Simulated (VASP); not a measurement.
# Gap, carriers and strain in BaC2, part 5 of 10

Wanted: where the band edges of BaC2 lie, how heavy the carriers are and how strain moves the gap. The start is a computed cell from the Materials Project.

VASP 6.6.1, plane waves and PAW; the level of theory is named at each step.

So far, least gap on mesh and path (eV): step 3 (bands on a dense mesh, LDA) 1.47; step 5 (bands with spin-orbit coupling, LDA, spin-orbit coupling) 1.46.

**7. Dielectric tensor, Born charges and zone-centre modes (continued)**

Level of this step: LDA; plane waves and PAW (Ba_sv, C) (VASP).

Parts of OUTCAR (step 7):

```text
   k-points           NKPTS =    163   k-points in BZ     NKDIM =    163   number of bands    NBANDS=     15

   NELECT =      18.0000    total number of electrons

  Total       -1.3851387     -1.3851387     -1.3987916      0.0000000     -0.0000000     -0.0000000
  in kB      -31.4387755    -31.4387755    -31.7486583      0.0000000     -0.0000000     -0.0000000
  external PRESSURE =     -31.5420697 kB  Pullay stress =       0.0000000 kB

 POSITION                                       TOTAL-FORCE (eV/Angst)
 -----------------------------------------------------------------------------------
      0.00000      0.00000      0.00000         0.000000      0.000000     -0.000000
      0.00000      0.00000      4.26337        -0.000000     -0.000000      0.001833
      0.00000      0.00000      3.00561         0.000000      0.000000     -0.001833
 -----------------------------------------------------------------------------------
    total drift:                               -0.000000     -0.000000      0.000000

 MACROSCOPIC STATIC DIELECTRIC TENSOR (including local field effects in DFT)
 ------------------------------------------------------
           3.369050     0.000000     0.000000
           0.000000     3.369050    -0.000000
          -0.000000     0.000000     3.860038
 ------------------------------------------------------

 PIEZOELECTRIC TENSOR (including local field effects)  for field in x, y, z        (C/m^2)
          XX          YY          ZZ          XY          YZ          ZX
  --------------------------------------------------------------------------------
  x     0.00000     0.00000     0.00000     0.00000     0.00000     0.00000
  y     0.00000     0.00000     0.00000     0.00000     0.00000     0.00000
  z     0.00000     0.00000     0.00000     0.00000     0.00000     0.00000

 BORN EFFECTIVE CHARGES (including local field effects) (in |e|, cummulative output)
 ---------------------------------------------------------------------------------
 ion    1
    1     2.52369     0.00000     0.00000
    2    -0.00000     2.52369    -0.00000
    3     0.00000    -0.00000     2.42686
 ion    2
    1    -1.26185     0.00000     0.00000
    2     0.00000    -1.26185     0.00000
    3     0.00000     0.00000    -1.21343
 ion    3
    1    -1.26185     0.00000     0.00000
    2     0.00000    -1.26185     0.00000
    3     0.00000     0.00000    -1.21343

 Eigenvectors and eigenvalues of the dynamical matrix
 ----------------------------------------------------

   1 f  =   55.909186 THz   351.287774 2PiTHz 1864.929695 cm-1   231.221709 meV
             X         Y         Z           dx          dy          dz
      0.000000  0.000000  0.000000    -0.000000    0.000000    0.000000
      0.000000  0.000000  4.263375    -0.000000    0.000000   -0.707107
      0.000000  0.000000  3.005611     0.000000   -0.000000    0.707107

   2 f  =    5.142531 THz    32.311477 2PiTHz  171.536380 cm-1    21.267791 meV
             X         Y         Z           dx          dy          dz
      0.000000  0.000000  0.000000    -0.000000    0.000000    0.384375
      0.000000  0.000000  4.263375    -0.000000    0.000000   -0.652785
      0.000000  0.000000  3.005611     0.000000   -0.000000   -0.652785

   3 f  =    4.467109 THz    28.067675 2PiTHz  149.006727 cm-1    18.474471 meV
             X         Y         Z           dx          dy          dz
      0.000000  0.000000  0.000000    -0.000000   -0.000000   -0.000000
      0.000000  0.000000  4.263375     0.707003    0.012093   -0.000000
      0.000000  0.000000  3.005611    -0.707003   -0.012093   -0.000000

   4 f  =    4.467109 THz    28.067675 2PiTHz  149.006727 cm-1    18.474471 meV
             X         Y         Z           dx          dy          dz
      0.000000  0.000000  0.000000     0.000000   -0.000000   -0.000000
      0.000000  0.000000  4.263375    -0.012093    0.707003    0.000000
      0.000000  0.000000  3.005611     0.012093   -0.707003    0.000000

   5 f  =    4.080143 THz    25.636295 2PiTHz  136.098926 cm-1    16.874109 meV
             X         Y         Z           dx          dy          dz
      0.000000  0.000000  0.000000    -0.385188    0.005102    0.000000
      0.000000  0.000000  4.263375     0.652478   -0.008642    0.000000
      0.000000  0.000000  3.005611     0.652478   -0.008642    0.000000

   6 f  =    4.080143 THz    25.636295 2PiTHz  136.098926 cm-1    16.874109 meV
             X         Y         Z           dx          dy          dz
      0.000000  0.000000  0.000000     0.005102    0.385188   -0.000000
      0.000000  0.000000  4.263375    -0.008642   -0.652478    0.000000
      0.000000  0.000000  3.005611    -0.008642   -0.652478    0.000000

   7 f/i=    0.002790 THz     0.017532 2PiTHz    0.093074 cm-1     0.011540 meV
             X         Y         Z           dx          dy          dz
      0.000000  0.000000  0.000000     0.922551   -0.022443    0.000000
      0.000000  0.000000  4.263375     0.272312   -0.006624    0.000000
      0.000000  0.000000  3.005611     0.272312   -0.006624    0.000000

   8 f/i=    0.002790 THz     0.017532 2PiTHz    0.093074 cm-1     0.011540 meV
             X         Y         Z           dx          dy          dz
      0.000000  0.000000  0.000000     0.022443    0.922551    0.000000
      0.000000  0.000000  4.263375     0.006624    0.272312    0.000000
      0.000000  0.000000  3.005611     0.006624    0.272312    0.000000

   9 f/i=    0.008232 THz     0.051726 2PiTHz    0.274603 cm-1     0.034046 meV
             X         Y         Z           dx          dy          dz
      0.000000  0.000000  0.000000     0.000000    0.000000   -0.923177
      0.000000  0.000000  4.263375     0.000000    0.000000   -0.271794
      0.000000  0.000000  3.005611     0.000000    0.000000   -0.271794

 MACROSCOPIC STATIC DIELECTRIC TENSOR IONIC CONTRIBUTION
 ------------------------------------------------------
          11.746724    -0.000000     0.000000
          -0.000000    11.746724    -0.000000
           0.000000    -0.000000     6.856297
 ------------------------------------------------------

 ELASTIC MODULI CONTR FROM IONIC RELAXATION (kBar)
 Direction    XX          YY          ZZ          XY          YZ          ZX
 --------------------------------------------------------------------------------
 XX          -1.3101     -1.3101     56.1613      0.0000     -0.0000      0.0000
 YY          -1.3101     -1.3101     56.1613      0.0000     -0.0000      0.0000
 ZZ          56.1613     56.1613  -2407.6098      0.0000      0.0000     -0.0000
 XY           0.0000      0.0000      0.0000      0.0000      0.0000      0.0000
 YZ          -0.0000     -0.0000      0.0000      0.0000   -241.3167      0.0000
 ZX           0.0000      0.0000     -0.0000      0.0000      0.0000   -217.0202
 --------------------------------------------------------------------------------

 PIEZOELECTRIC TENSOR IONIC CONTR  for field in x, y, z        (C/m^2)
          XX          YY          ZZ          XY          YZ          ZX
  --------------------------------------------------------------------------------
  x    -0.00000    -0.00000     0.00000     0.00000    -0.00000     0.00000
  y     0.00000     0.00000    -0.00000     0.00000    -0.00000     0.00000
  z     0.00000     0.00000    -0.00000     0.00000    -0.00000     0.00000

[... 8 parts as in an earlier step ...]

[... 2 further parts left out ...]
```

Energies printed during the response cycles are not total energies of the cell. The dielectric response converges more slowly with the mesh than energies do, so tensor and charges may still move on a finer one.

Numbers from this step:

```yaml
bands: 15
irreducible_k_points: 163
pressure_of_the_cell: -3.154 GPa
largest_force_of_the_cell: 0.001833 eV/Å
fermi_energy: 0.2303 eV
least_direct_gap_at_k: 0.4167, 0.4167, 0.08333
least_direct_gap_on_the_k_mesh: 2.184 eV
```

Electronic dielectric tensor with local fields:

```
3.37 0.00 0.00
0.00 3.37 0.00
0.00 0.00 3.86
```

Ionic part of the static dielectric tensor:

```
11.75  0.00  0.00
 0.00 11.75  0.00
 0.00  0.00  6.86
```

Born effective charge (e), principal values of the symmetric part by kind of site:

```tsv
atom	atoms with these values	low	middle	high	mean
Ba1	1	2.43	2.52	2.52	2.49
C2	2	-1.26	-1.26	-1.21	-1.25
```

In full for C2:

```
-1.26  0.00  0.00
 0.00 -1.26  0.00
 0.00  0.00 -1.21
```

Infrared lines, with heights relative to the strongest:

```tsv
position (cm⁻¹)	lines merged	squared mode dipole, relative
136	2	100
149	2	0.0
172	1	46
1865	1	0.0
```

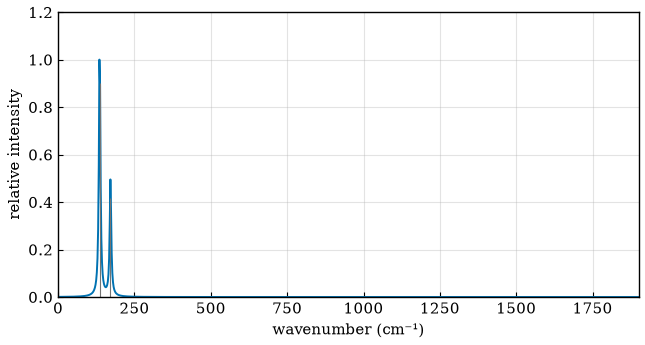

The infrared spectrum, broadened with Lorentzians of width 6 cm⁻¹; bars mark the lines.

Transverse limit, no LO-TO splitting. Modes at Γ, with each element's share of the kinetic energy:

```tsv
mode	frequency (cm⁻¹)	symmetry	IR	Ba %	C %
1	-0.3	acoustic	7.4e-7	85	15
2	-0.1	acoustic	1.5e-7	85	15
3	-0.1	acoustic	1.5e-7	85	15
4	136.1	Eu	0.31	15	85
5	136.1	Eu	0.31	15	85
6	149.0	Eg	0	0	100
7	149.0	Eg	0	0	100
8	171.5	A2u	0.29	15	85
9	1864.9	A1g	0	0	100
```

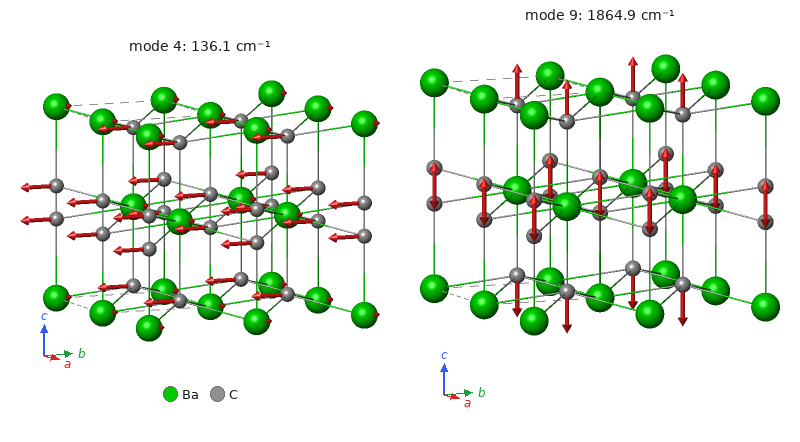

Displacement patterns of modes 4 and 9 at Γ; arrows are exaggerated. 2×2×1 conventional cells are drawn. Some periodic images of atoms are drawn too.

**8. Bands on the mesh of the strain series**

The unstrained gap is taken on the mesh of the strained cells, so that mesh errors cancel.

File INCAR:

```
SYSTEM = BaC2
PREC = Accurate
ENCUT = 520
EDIFF = 1E-06
NELM = 100
ISMEAR = 0
SIGMA = 0.02
LREAL = .FALSE.
ALGO = Normal
GGA = CA
NBANDS = 22
LORBIT = 11
LWAVE = .FALSE.
LCHARG = .FALSE.
KPAR = 4
ISIF = 2
```

File POSCAR:

```
BaC2
1.0
   -2.2035210000      2.2035210000      3.6344930000
    2.2035210000     -2.2035210000      3.6344930000
    2.2035210000      2.2035210000     -3.6344930000
Ba C
1 2
Direct
    0.0000000000      0.0000000000      0.0000000000
    0.5865157192      0.5865157192      0.0000000000
    0.4134842808      0.4134842808      0.0000000000
```

File KPOINTS:

```
Automatic mesh
0
Gamma
10 10 10
0 0 0
```

File KPOINTS_OPT:

```
Line mode
16
Line-mode
Reciprocal
  0.00000000   0.00000000   0.00000000 GAMMA
  0.00000000   0.00000000   0.50000000 X

  0.00000000   0.00000000   0.50000000 X
 -0.18378782   0.18378782   0.50000000 Y

 -0.18378782   0.18378782   0.50000000 Y
 -0.34189391   0.34189391   0.34189391 S

 -0.34189391   0.34189391   0.34189391 S
  0.00000000   0.00000000   0.00000000 GAMMA

  0.00000000   0.00000000   0.00000000 GAMMA
  0.50000000   0.50000000  -0.50000000 Z

  0.50000000   0.50000000  -0.50000000 Z
  0.34189391   0.65810609  -0.34189391 S1

  0.34189391   0.65810609  -0.34189391 S1
  0.00000000   0.50000000   0.00000000 N

  0.00000000   0.50000000   0.00000000 N
  0.25000000   0.25000000   0.25000000 P

  0.25000000   0.25000000   0.25000000 P
  0.50000000   0.50000000  -0.18378782 Y1

  0.50000000   0.50000000  -0.18378782 Y1
  0.50000000   0.50000000  -0.50000000 Z

  0.00000000   0.00000000   0.50000000 X
  0.25000000   0.25000000   0.25000000 P
```

Potentials, in the order of the species: Ba_sv and C (LDA family, release 64).

Launch:

```sh
$ mpirun -np 4 vasp_std
```

The program printed:

```text
[... set-up lines as in an earlier step ...]
 entering main loop
       N       E                     dE             d eps       ncg     rms          rms(c)
DAV:   1     0.693419915082E+02    0.69342E+02   -0.78867E+03  4488   0.720E+02
DAV:   2    -0.201962848602E+02   -0.89538E+02   -0.83429E+02  5724   0.152E+02
DAV:   3    -0.251833301716E+02   -0.49870E+01   -0.49452E+01  5978   0.325E+01
DAV:   4    -0.252700258489E+02   -0.86696E-01   -0.86664E-01  5792   0.417E+00
DAV:   5    -0.252713920584E+02   -0.13662E-02   -0.13662E-02  5786   0.414E-01    0.890E+00
DAV:   6    -0.219646245877E+02    0.33068E+01   -0.41683E+00  5022   0.928E+00    0.433E+00
DAV:   7    -0.217570530454E+02    0.20757E+00   -0.10232E+00  5380   0.488E+00    0.189E+00
DAV:   8    -0.217511784215E+02    0.58746E-02   -0.12494E-01  5226   0.161E+00    0.477E-01
DAV:   9    -0.217436025742E+02    0.75758E-02   -0.24472E-02  5594   0.870E-01    0.156E-01
DAV:  10    -0.217433762710E+02    0.22630E-03   -0.22094E-03  5204   0.242E-01    0.986E-02
DAV:  11    -0.217433725009E+02    0.37701E-05   -0.69735E-04  5166   0.136E-01    0.398E-02
DAV:  12    -0.217433453881E+02    0.27113E-04   -0.15701E-04  5082   0.645E-02    0.209E-02
DAV:  13    -0.217433451134E+02    0.27466E-06   -0.10638E-05  5400   0.147E-02    0.813E-03
DAV:  14    -0.217433440522E+02    0.10612E-05   -0.36461E-06  5118   0.101E-02    0.487E-03
DAV:  15    -0.217433439178E+02    0.13446E-06   -0.37424E-07  2796   0.320E-03
   1 F= -.21743344E+02 E0= -.21743344E+02  d E =-.935742E-25
 Start KPOINTS_OPT (optional k-point list driver)
k-point batch [1-102\176]
       N       E                     dE             ncg
DAV:   1    -0.651518088744E+04   -0.49131E+05     4488
DAV:   2    -0.150970478313E+05   -0.85819E+04     5842
DAV:   3    -0.155791053454E+05   -0.48206E+03     6062
DAV:   4    -0.155867763474E+05   -0.76710E+01     5842
DAV:   5    -0.155868844847E+05   -0.10814E+00     5716
DAV:   6    -0.155868873751E+05   -0.28904E-02     5742
DAV:   7    -0.155868874657E+05   -0.90559E-04     5272
DAV:   8    -0.155868874685E+05   -0.28581E-05     4022
DAV:   9    -0.155868874687E+05   -0.14832E-06     3608
k-point batch [103-176\176]
       N       E                     dE             ncg
DAV:   1     0.954178446403E+04   -0.46486E+05     3256
DAV:   2     0.341092832764E+04   -0.61309E+04     4272
DAV:   3     0.306623443344E+04   -0.34469E+03     4342
DAV:   4     0.306053479079E+04   -0.56996E+01     4230
DAV:   5     0.306043238635E+04   -0.10240E+00     4172
DAV:   6     0.306042954212E+04   -0.28442E-02     4226
DAV:   7     0.306042946113E+04   -0.80984E-04     3902
DAV:   8     0.306042945858E+04   -0.25494E-05     2908
DAV:   9     0.306042945847E+04   -0.11120E-06     2666
```

Elapsed: 74 s, on 4 MPI ranks of Intel Xeon Platinum 8259CL at 2.50GHz (Skylake/Cascade Lake), shared host; peak memory 1.4 GiB.

From OUTCAR (step 8):

```text
   k-points           NKPTS =    102   k-points in BZ     NKDIM =    102   number of bands    NBANDS=     22

   NELECT =      18.0000    total number of electrons

 E-fermi :   0.2377

 k-point     2 :       0.1000    0.0000    0.0000
  band No.  band energies     occupation
    ...
      5     -10.8550      2.00000
      6      -2.4187      2.00000
      7      -1.4533      2.00000
      8      -0.8518      2.00000
      9      -0.8024      2.00000
     10       3.3234      0.00000
     11       3.4092      0.00000
     12       3.9056      0.00000
     13       4.9759      0.00000
     14       6.1322      0.00000
    ...

  Total       -1.3835782     -1.3835782     -1.3989245      0.0000000      0.0000000      0.0000000
  in kB      -31.4033563    -31.4033563    -31.7516756      0.0000000      0.0000000      0.0000000
  external PRESSURE =     -31.5194628 kB  Pullay stress =       0.0000000 kB

 POSITION                                       TOTAL-FORCE (eV/Angst)
 -----------------------------------------------------------------------------------
      0.00000      0.00000      0.00000        -0.000000     -0.000000     -0.000000
      0.00000      0.00000      4.26337         0.000000      0.000000      0.001102
      0.00000      0.00000      3.00561         0.000000      0.000000     -0.001102
 -----------------------------------------------------------------------------------
    total drift:                               -0.000000     -0.000000      0.000000

  FREE ENERGIE OF THE ION-ELECTRON SYSTEM (eV)
  ---------------------------------------------------
  free  energy   TOTEN  =       -21.7433439178 eV

  energy  without entropy=      -21.7433439178  energy(sigma->0) =      -21.74334392

[... 10 parts as in an earlier step ...]

[... 6 further parts left out ...]
```

This step gave:

```
SCF cycles                        : 15
bands                             : 22
irreducible k-points              : 102
free energy (TOTEN)               : -21.74 eV
Fermi energy                      : 0.2377 eV
pressure                          : -3.152 GPa
least gap on mesh and path        : 1.468 eV
least direct gap on mesh and path : 2.179 eV
least direct gap at k             : 0.06667, 0.06667, 0.4333
```

Electronic bands along the path, in eV, zero at the valence-band top; v1 is the highest filled band, c1 the lowest empty one:

```tsv
point	v4	v3	v2	v1	c1	c2	c3	c4
Γ	-2.33	-1.72	-0.86	-0.86	3.19	3.19	3.67	4.64
X	-2.47	-1.23	-0.91	-0.72	1.47	5.48	6.32	7.77
Y	-2.67	-1.61	-1.24	-0.47	2.72	5.46	5.74	6.81
S	-2.79	-1.80	-1.47	-0.37	4.20	4.93	5.89	6.78
Γ	-2.33	-1.72	-0.86	-0.86	3.19	3.19	3.67	4.64
Z	-2.80	-1.01	-1.01	-0.23	2.60	5.80	6.43	6.43
S1	-2.79	-1.80	-1.47	-0.37	4.20	4.93	5.89	6.78
N	-3.30	-1.99	-1.66	0.00	4.70	5.20	5.69	5.94
P	-2.99	-1.15	-1.15	-0.02	3.00	3.00	6.60	7.61
Y1	-2.67	-1.61	-1.24	-0.47	2.72	5.46	5.74	6.81
Z	-2.80	-1.01	-1.01	-0.23	2.60	5.80	6.43	6.43
jump to X	-2.47	-1.23	-0.91	-0.72	1.47	5.48	6.32	7.77
P	-2.99	-1.15	-1.15	-0.02	3.00	3.00	6.60	7.61
```

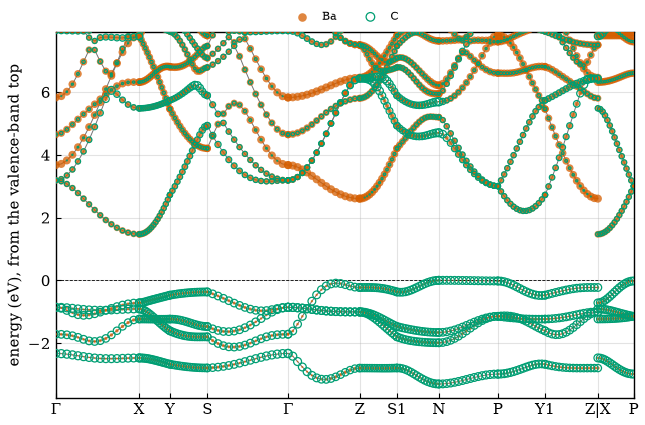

Electronic bands along the path; dots are coloured as in the legend, and their area grows with the weight.

On this path the gap is indirect, 1.47 eV, with the valence top at N and the conduction bottom at X. The least direct gap is 2.18 eV.

(Continued in part 6 of 10.)

[Lines on the potential files, build, host, timing and source positions are cut from VASP's logs without a mark.]

[Logs are printed without paths, hosts, clocks, repeated set-up lines and the standing remarks that a program may print on its own settings, such as how far it seeks lower states.]

[Hosts, paths, dates, database ids (printed as entryN), source tags and the programs' standing remarks are cut or masked in the printed files.]

[In band tables of VASP the shares of atoms and orbitals are scaled to a sum of 1 inside the atoms' spheres.]
